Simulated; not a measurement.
# Relaxation around Cd on the S site in CdS

Cd on the S site in CdS, a crystal with space group F4̄3m: charge state −1, in a supercell of 54 atoms whose total spin moment was set to 1 μB. The atoms were relaxed with r²SCAN.

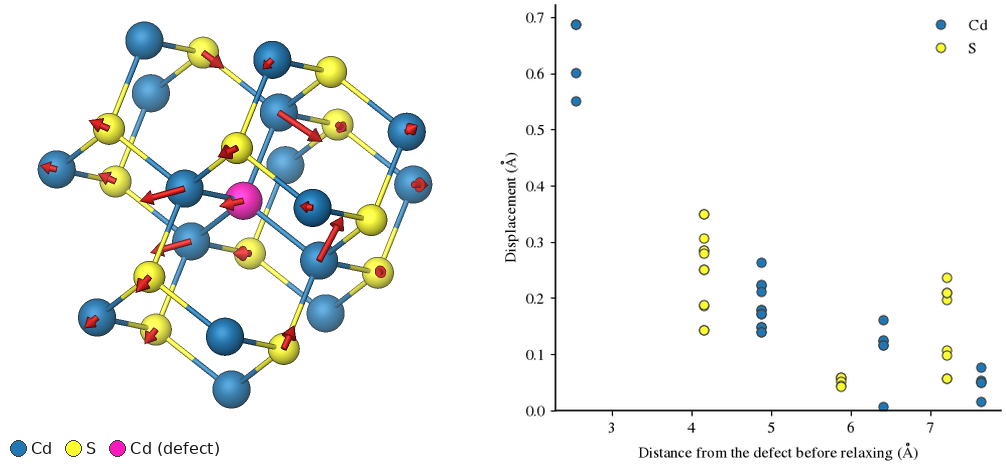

Left: the surroundings of the defect before relaxing, with arrows 2 times as long as the displacements. Right: how far each other atom moves.

The nearest neighbours of the Cd atom are four Cd. Their distance from it grows from 2.55 to 2.71 Å on average. They don't all do so alike: afterwards they lie between 2.66 and 2.73 Å away. Most of their motion is sideways: the closest two of them approach each other from 4.16 to 3.12 Å. Cd itself leaves the site's centre by 0.32 Å. The largest displacement of another atom is 0.69 Å; beyond 6.2 Å, half the shortest distance between a defect and its periodic image, no atom moves by more than 0.24 Å.

Cost of the run (relaxation of atoms, r2SCAN, spin-polarised, Cd14S13, 54 atoms, charge -1, k-mesh 1×1×1, cutoff 500 eV): 28 s of wall time on 1 × NVIDIA GB200 (shared by up to 2 runs) with 32 threads of Arm Neoverse V2, shared host.
